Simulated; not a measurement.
**Single-point calculation of BaTiO$_{3}$**

BaTiO$_{3}$ (Amm2, 5 atoms in the cell), computed with DFT PBE, scalar-relativistic, plane waves, PAW, spin-polarised.

The structure derives from an entry of the Crystallography Open Database. Figures and captions count atoms from 1; the log counts them from 0 in places.

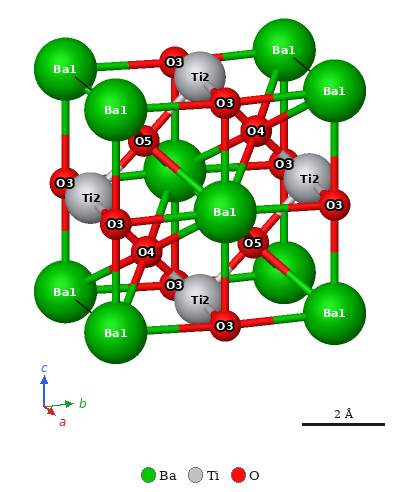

Fig. 1: The structure as given in the input (ball-and-stick view of the cell 2 times as large as that of the calculation, set on its symmetry axes, seen slightly off an axis; atoms are numbered from 1 in the order of the input). An atom can appear more than once, as a periodic image.

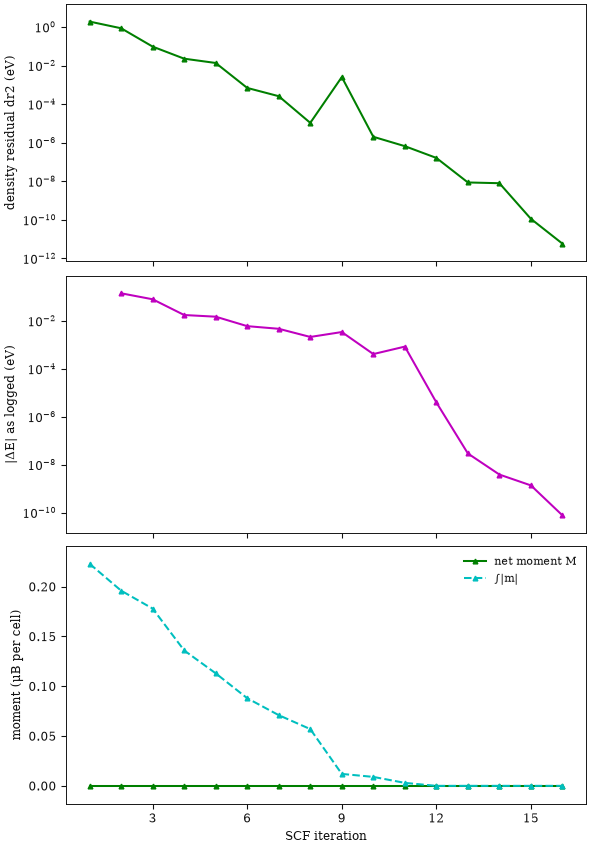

Fig. 2: Convergence of the self-consistent field: density residual dr2, size of the energy change and magnetic moment against the SCF iteration. The residual comes down, with one marked jump up, by a factor of about 250, at step 9. The net moment stays at 0.0 μB per cell, and ∫|m| falls to zero.

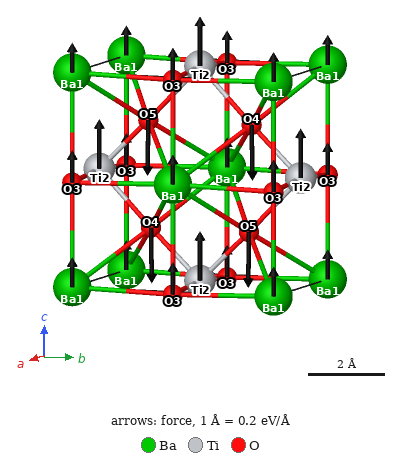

Fig. 3: Forces on the atoms as black arrows (ball-and-stick view of the cell 2 times as large as that of the calculation, set on its symmetry axes, seen slightly off an axis; atoms are numbered from 1 in the order of the input). The largest act on O4, O5 (0.30 eV/Å); Ti2 (0.26 eV/Å); O3 (0.17 eV/Å); Ba1 (0.16 eV/Å). The geometry is not a stationary point of this energy.

The input that produced these results follows, with the program's output.

Input:
```yaml
crystal:
  lattice:
    - [3.9855, 0.0, 0.0]
    - [0.0, 2.8369, 2.84515]
    - [0.0, -2.8369, 2.84515]
  atoms:
    - { symbol: Ba, position: [0.0, 0.0, 0.0] }
    - { symbol: Ti, position: [0.5, 0.5124, 0.5124], spin: 1.0 }
    - { symbol: O, position: [0.0, 0.4874, 0.4874] }
    - { symbol: O, position: [0.5, 0.50524, 0.99184] }
    - { symbol: O, position: [0.5, 0.99184, 0.50524] }
basis:
  ecutwfc: 420
kpoints:
  mp_grid: { grid: [4, 4, 4] }
hamiltonian:
  xc: pbe
scf:
  occupations: { method: gaussian, width: 0.1 }
  lower_state_search: "off"
output:
  forces: true
  stress: true
  eigenvalues: true
  populations: true
magnetization:
  spin_polarized: true
```

Run as:
```bash
dft run input.yaml --threads 2 --pin off --max-ram 5120MiB --backend cpu --events-out ev --progress --plain --runs-dir out
```

Log:
```
Engine: dft, aarch64-unknown-linux-gnu
Pseudopotentials: kind: paw
Pseudopotential: Ba, paw, valence charge 10, recommended cutoff 420 eV (normal), Ba.paw
Pseudopotential: Ti, paw, valence charge 12, recommended cutoff 420 eV (normal), Ti.paw
Pseudopotential: O, paw, valence charge 6, recommended cutoff 420 eV (normal), O.paw
Functional definition: PBE
  parameter kappa = 0.804
  parameter beta = 0.06672455060314922
  exchange = pbe_x(kappa = kappa, mu = beta*pi^2/3)
  correlation = pbe_c(beta = beta)
Crystal: 5 atoms, lattice volume = 64.337 Å³
Basis set: ecut = 420 eV, 1249 PW (Γ), exchange–correlation on 54×54×54 points (8 copies of the dense FFT grid, shifted against one another)
Bands: 26, of which v1, the nominal top of the filled ones, is band 20 counted from 1 (19 counted from 0)
Symmetry: 4 space group operations
Space group: Amm2 (ITA 38), of the structure as read, at distance tolerance 4.0e-5 Å
Magnetic group: BNS 38.187 (UNI 285), of the structure as read, at distance tolerance 4.0e-5 Å
k-points: 21 of 64 (time reversal used)
Non-local potential: Ba, projectors of the file, l = 0: 3, l = 1: 2, l = 2: 2, l = 3: 2
Non-local potential: Ti, projectors of the file, l = 0: 3, l = 1: 2, l = 2: 3, l = 3: 1
Non-local potential: O, projectors of the file, l = 0: 2, l = 1: 2, l = 2: 1
PAW form: soft (Blöchl's): semilocal exchange-correlation on the pseudo side does not see the compensation charge
PAW one-centre angular grid: Ba, 194 points (default); XC on 64 Gauss nodes
PAW one-centre angular grid: Ti, 590 points (default); XC on 64 Gauss nodes
PAW one-centre angular grid: O, 110 points (default); XC on 64 Gauss nodes
Initial density: superposition of atomic densities (chi_scale 0.1, normalization cell, long waves kept (reshape's long-wave potential 0.00 eV rms))
Starting moments: Σ|m| = 1 μB on 1 of 5 sites
Initial wavefunctions: pseudopotential atomic-orbital guess
Functional: x = pbe(κ = 0.804, μ = 0.2195149727645171), c = pbe(β = 0.06672455060314922)
SCF iter   1: F=—  HF=-10159.730575 eV  |F-HF|=—  |Δ(HF+E_count)|=         —  Δρ=4.87e-2 (↑4.87e-2 ↓2.95e-2)  dr2=1.90e0  dr2_m=5.85e-1  M=0.000 μB ∫|m|=0.223 μB  β_m=0.30  ethr=3.10e-3  ⟨swp⟩=6.7  Hψ=5641  notcnv=0
preconditioner: auto → Resta (q_TF=auto, 2.521 Å⁻¹)  ε∞=5.5  [insulator: Δε(μ)=2.077 eV  Ē_g=11.892 eV  σ=0.100 eV  W_gap=1.00  n_scr=18 (ndim 8)  ℏωp=25.4 eV  f_vac=0.000  D(μ)=0.00/eV (n_scr^D=0)  ε∞_Penn≈5.5]
spin=Collinear: Resta preconditioning applied to the charge; magnetization (m = ρ↑ − ρ↓) channel mixes plain (no charge-response kernel on spin).
SCF iter   2: F=—  HF=-10159.588267 eV  |F-HF|=—  |Δ(HF+E_count)|=   1.42e-1  Δρ=3.21e-2 (↑3.21e-2 ↓2.40e-2)  dr2=8.56e-1  dr2_m=3.00e-1  M=0.000 μB ∫|m|=0.196 μB  β_m=0.30  ethr=3.10e-3  ⟨swp⟩=2.1  Hψ=1610  notcnv=0  defer=76
SCF iter   3: F=—  HF=-10159.508408 eV  |F-HF|=—  |Δ(HF+E_count)|=   7.99e-2  Δρ=2.01e-2 (↑1.39e-2 ↓2.01e-2)  dr2=9.58e-2  dr2_m=1.52e-1  M=0.000 μB ∫|m|=0.178 μB  β_m=0.30  ethr=2.14e-3  ⟨swp⟩=3.0  Hψ=2004  notcnv=0  defer=77
SCF iter   4: F=—  HF=-10159.525990 eV  |F-HF|=—  |Δ(HF+E_count)|=   1.76e-2  Δρ=1.25e-2 (↑1.24e-2 ↓1.25e-2)  dr2=2.27e-2  dr2_m=8.48e-2  M=0.000 μB ∫|m|=0.136 μB  β_m=0.30  ethr=2.40e-4  ⟨swp⟩=2.0  Hψ=1963  notcnv=0  defer=77
SCF iter   5: F=—  HF=-10159.541009 eV  |F-HF|=—  |Δ(HF+E_count)|=   1.50e-2  Δρ=1.06e-2 (↑7.24e-3 ↓1.06e-2)  dr2=1.36e-2  dr2_m=4.57e-2  M=0.000 μB ∫|m|=0.113 μB  β_m=0.30  ethr=5.67e-5  ⟨swp⟩=2.0  Hψ=1738  notcnv=0  defer=77
SCF iter   6: F=—  HF=-10159.547052 eV  |F-HF|=—  |Δ(HF+E_count)|=   6.04e-3  Δρ=6.86e-3 (↑6.86e-3 ↓6.47e-3)  dr2=6.92e-4  dr2_m=2.59e-2  M=0.000 μB ∫|m|=0.088 μB  β_m=0.30  ethr=3.39e-5  ⟨swp⟩=2.1  Hψ=1863  notcnv=0  defer=71
SCF iter   7: F=—  HF=-10159.551742 eV  |F-HF|=—  |Δ(HF+E_count)|=   4.69e-3  Δρ=5.19e-3 (↑4.70e-3 ↓5.19e-3)  dr2=2.58e-4  dr2_m=1.44e-2  M=0.000 μB ∫|m|=0.071 μB  β_m=0.30  ethr=1.73e-6  ⟨swp⟩=2.1  Hψ=1867  notcnv=0  defer=71
Mixer restart at iter 7: flushing history
spin-set hold released at iteration 7 (site moments contracting): the magnetisation degrees of freedom join the quasi-Newton model from the next iteration; the mixer history was flushed
SCF iter   8: F=—  HF=-10159.553882 eV  |F-HF|=—  |Δ(HF+E_count)|=   2.14e-3  Δρ=3.72e-3 (↑3.72e-3 ↓3.72e-3)  dr2=1.07e-5  dr2_m=8.15e-3  M=0.000 μB ∫|m|=0.057 μB  β_m=0.65  ethr=6.45e-7  ⟨swp⟩=1.6  Hψ=1423  notcnv=0  defer=71
SCF iter   9: F=—  HF=-10159.557316 eV  |F-HF|=—  |Δ(HF+E_count)|=   3.43e-3  Δρ=1.39e-3 (↑5.71e-4 ↓1.39e-3)  dr2=2.53e-3  dr2_m=1.07e-4  M=0.000 μB ∫|m|=0.012 μB  β_m=0.51  ethr=2.68e-8  ⟨swp⟩=3.2  Hψ=2550  notcnv=0  defer=71
SCF iter  10: F=—  HF=-10159.556903 eV  |F-HF|=—  |Δ(HF+E_count)|=   4.13e-4  Δρ=3.46e-4 (↑3.46e-4 ↓3.11e-4)  dr2=2.03e-6  dr2_m=6.33e-5  M=0.000 μB ∫|m|=0.009 μB  β_m=0.76  ethr=2.68e-8  ⟨swp⟩=3.0  Hψ=2441  notcnv=0  defer=71
SCF iter  11: F=—  HF=-10159.557749 eV  |F-HF|=—  |Δ(HF+E_count)|=   8.46e-4  Δρ=1.19e-4 (↑8.44e-5 ↓1.19e-4)  dr2=6.63e-7  dr2_m=5.94e-6  M=0.000 μB ∫|m|=0.003 μB  β_m=0.88  ethr=5.08e-9  ⟨swp⟩=2.8  Hψ=2097  notcnv=0  defer=71
SCF iter  12: F=—  HF=-10159.557753 eV  |F-HF|=—  |Δ(HF+E_count)|=   3.96e-6  Δρ=1.54e-5 (↑1.54e-5 ↓5.11e-6)  dr2=1.63e-7  dr2_m=2.13e-8  M=0.000 μB ∫|m|=0.000 μB  β_m=0.81  ethr=1.66e-9  ⟨swp⟩=2.6  Hψ=1966  notcnv=0  defer=71
iter 13 did not close the SCF: its close was put off for a magnetic moment that had not settled (scf_convergence_deferred on its scf_iter line)
SCF iter  13: F=-10159.557753 eV  HF=-10159.557753 eV  |F-HF|=4.30e-9  |Δ(HF+E_count)|=   2.93e-8  Δρ=3.29e-6 (↑2.67e-6 ↓3.29e-6)  dr2=8.71e-9  dr2_m=2.73e-9  M=0.000 μB ∫|m|=0.000 μB  β_m=0.83  ethr=2.50e-10  ⟨swp⟩=11.1  Hψ=5752  notcnv=0
iter 14 did not close the SCF: its close was put off for a magnetic moment that had not settled (scf_convergence_deferred on its scf_iter line)
SCF iter  14: F=-10159.557753 eV  HF=-10159.557753 eV  |F-HF|=6.99e-9  |Δ(HF+E_count)|=   3.86e-9  Δρ=2.11e-6 (↑1.93e-6 ↓2.11e-6)  dr2=7.96e-9  dr2_m=2.19e-10  M=0.000 μB ∫|m|=0.000 μB  β_m=0.68  ethr=2.18e-11  ⟨swp⟩=1.5  Hψ=2975  notcnv=0
iter 15 did not close the SCF: its close was put off for a magnetic moment that had not settled (scf_convergence_deferred on its scf_iter line)
SCF iter  15: F=-10159.557753 eV  HF=-10159.557753 eV  |F-HF|=5.46e-12  |Δ(HF+E_count)|=   1.36e-9  Δρ=3.81e-7 (↑3.12e-7 ↓3.81e-7)  dr2=1.13e-10  dr2_m=4.45e-11  M=0.000 μB ∫|m|=0.000 μB  β_m=0.79  ethr=1.99e-11  ⟨swp⟩=1.2  Hψ=2749  notcnv=0
SCF iter  16: F=-10159.557753 eV  HF=-10159.557753 eV  |F-HF|=7.28e-12  |Δ(HF+E_count)|=  7.64e-11  Δρ=7.05e-8 (↑6.26e-8 ↓7.05e-8)  dr2=5.85e-12  dr2_m=1.31e-12  M=0.000 μB ∫|m|=0.000 μB  ethr=1.00e-12  ⟨swp⟩=1.0  Hψ=2774  notcnv=0
WARN: the starting moments were not kept: the SCF closed with an absolute magnetisation of 1.0e-6 μB, where they sum to 1 μB in size (1 site). That is at most 0.1 of that sum. Measured as dr2_m measures the in/out step, that magnetisation stands 2.0e-13 eV from none, at or under the dr2_threshold of 1.0e-7 eV: it is no larger than a step whose dr2_m would equal this threshold. The system may hold no moment; this SCF shows only that its start led to no more than that. To try another start: raise the starting moments (crystal.atoms[].spin, magnetization.per_species, magnetization.initial_magnetization, or on a non-collinear deck that types none of these the spinor_matrix: blocks that start its atoms; where the total moment is fixed, keep their sum and leave initial_magnetization as it is; typed ones take the place of any that the run laid by itself, positive ones on a crystal's lanthanoids without a Hubbard term where scf.initial_density.shell_occupations: [] is typed) or, if the notice of its spin-set hold's release reads "site moments contracting" or "site moments show no strong build", lengthen the hold (scf.mixing.spin_hold: { on: { confirm: 4 } }). Each may lead to a state that holds a moment. A second SCF, from the converged charge density, with the starting moments and any scf.initial_density.shell_occupations laid on it anew, would have followed, and was not run: the deck does not ask for one (magnetization.retry_lost_moments is false, the default). To let it run, set magnetization.retry_lost_moments: true and run the deck again, where that key's refused combinations let it; where memory then withholds it, that run's warning says so.
SCF 1 converged in 16 iterations: F = -10159.557753 eV  dr2 = 5.85e-12
  greatest PAW one-centre occupation: 0.999 electrons in one spin orbital (limit 2), on the Ti atom at site 1 (counted from 0), in its partial waves of l = 0
SCF converged after 16 iterations
Magnetization: 0.0000 μB (20.0000 up, 20.0000 down)
Absolute magnetization: 0.0000 μB (∫|ρ↑−ρ↓|, with the PAW one-centre terms)
Spin contamination: 0.0000 ħ² per cell (⟨S²⟩ above its minimum at these occupations)
Per-site moments (μB) at R_I (Å): [(5.511010352140227e-9, 1.1440490407500001), (-2.626198575319123e-7, 0.7946544546896438), (1.4654884178408268e-7, 0.8241012668488479), (9.785325729136265e-8, 0.7946544546896438), (9.785325709729079e-8, 0.7946544546896438)]
Free energy (F): -10159.557753 eV
Harris-Foulkes:  -10159.557753 eV  (|F-HF|=7.28e-12)
Internal energy: -10159.557753 eV  (E = F + TS)
E sigma→0 (E₀):  -10159.557753 eV
Fermi energy:    11.209949 eV
--- Per-component energies (eV) ---
  E_band       = -141.804748
  E_kinetic    = 970.114754
  E_local      = -2103.488115  (includes V_loc(G=0)·N_el)
  E_nonlocal   = 203.538742
  E_hartree    = 821.576319
  E_xc         = -491.516927
  E_vxc        = -546.204297  (∫ρ·V_xc dr)
  E_paw        = -6744.533008  (= ΣΔE_a)
  E_vpaw       = -308.925841  (= ΣTr[D̂ρ^β])
  E_aug_tail   = 0.007412  (compensation charges beyond the density's cutoff)
  E_ewald      = -2815.256928
  E_smearing   = -0.000000  (= −TS)
  E_closure    = 0.000000  (closes the sum)
  Σ components = -10159.557753   (vs F -10159.557753, Δ=0.00e0)
--- Forces (eV/Å), atoms counted from 1 ---
  atom   1  Ba    -0.00000000     0.00000000     0.15876279
  atom   2  Ti    -0.00000000     0.00000000     0.26240031
  atom   3  O     -0.00000000     0.00000000     0.17141136
  atom   4  O     -0.00000000     0.00442220    -0.29629019
  atom   5  O     -0.00000000    -0.00442220    -0.29629019
  max |Σ_I F_I| component: 5.92e-6 eV/Å
--- Stress (GPa, compression-positive) ---
        2.416458       0.000000       0.000000
        0.000000       2.625799      -0.000000
        0.000000      -0.000000       1.967010
  P = ⅓ Tr σ = 2.3364 GPa (23.364 kbar)
--- Band table (eV; the first three rows and the last of 42) ---
  k-point 0 ↑: bands = ["-46.2324", "-22.4694", "-22.4670", "-22.4527", "-14.3934", "-6.5744", "-5.9121", "-5.9001", "0.4052", "0.4109", "0.4277", "8.0001", "8.0003", "8.0033", "9.0414", "9.0976", "9.1497", "9.9422", "10.0451", "10.0896", "12.1614", "12.2232", "12.3800", "14.3283", "14.3705", "15.3764"]
  k-point 1 ↑: bands = ["-46.2320", "-22.4931", "-22.4672", "-22.4517", "-14.3353", "-6.6480", "-5.8922", "-5.8120", "0.4867", "0.5089", "0.6205", "7.1424", "7.8193", "7.8194", "8.5270", "8.6593", "8.8383", "9.0557", "9.6866", "9.7866", "12.3172", "13.0787", "13.1324", "14.3590", "15.5032", "16.3344"]
  k-point 2 ↑: bands = ["-46.2316", "-22.5177", "-22.4662", "-22.4507", "-14.2757", "-6.8015", "-5.8722", "-5.6185", "0.5704", "0.5944", "0.8281", "6.3275", "7.5411", "7.5440", "8.2029", "8.3876", "8.4398", "8.6134", "9.4780", "9.5547", "12.3807", "13.8278", "13.8550", "14.3557", "16.2810", "17.3938"]
  k-point 20 ↓: bands = ["-46.2299", "-22.5128", "-22.5105", "-22.5007", "-14.1304", "-5.6900", "-5.6816", "-5.6665", "-0.3218", "-0.2858", "-0.2786", "5.8463", "6.4953", "6.5156", "7.9055", "7.9215", "7.9314", "10.2113", "10.2472", "10.2577", "14.4543", "14.4955", "14.5068", "16.9707", "17.0304", "17.0779"]
--- Löwdin populations: 5 sites ---
  site symbol       q [e]    m [muB]
     0     Ba      8.2265     0.0000
     1     Ti     10.7876    -0.0000
     2      O      6.8775     0.0000
     3      O      6.8759     0.0000
     4      O      6.8759     0.0000
  spilling = 0.008917 (of n_electrons = 40.000000)
```

File populations.tsv:
```
# site	symbol	l	j	q_up	q_dn
# orbitals = lowdin
# n_electrons = 40.000000
# spilling = 0.008917
0	Ba	0_5S	-	0.961775	0.961775
0	Ba	0_6S	-	0.177104	0.177104
0	Ba	1_5P	-	2.974367	2.974367
1	Ti	0_3S	-	0.955043	0.955043
1	Ti	0_4S	-	0.249406	0.249406
1	Ti	1_3P	-	2.993561	2.993561
1	Ti	2_3D	-	1.195790	1.195791
2	O	0_2S	-	0.898874	0.898874
2	O	1_2P	-	2.539871	2.539871
3	O	0_2S	-	0.899677	0.899677
3	O	1_2P	-	2.538255	2.538255
4	O	0_2S	-	0.899677	0.899677
4	O	1_2P	-	2.538255	2.538255
```

Summary:

| quantity | value |
| --- | --- |
| outcome | converged |
| space group (tolerance 0.01 Å) | Amm2 (38) |
| electrons treated | 40 |
| free energy | −10159.5578 eV |
| Fermi energy | 11.210 eV |
| gap on the k-point mesh | 1.90 eV |
| net moment of the cell | 0.00 μB |
| integrated absolute moment | 0.00 μB |
| pressure | 2.34 GPa |
| largest force (length of the vector) | 0.296 eV/Å |
| hardware | 2 threads of Arm Neoverse V1, 24 GiB of memory available, shared host |
| wall time | 8.8 s (CPU time 17 s) |
| peak memory | 0.39 GiB |

Remarks:

The program warns: some starting moments were not kept.
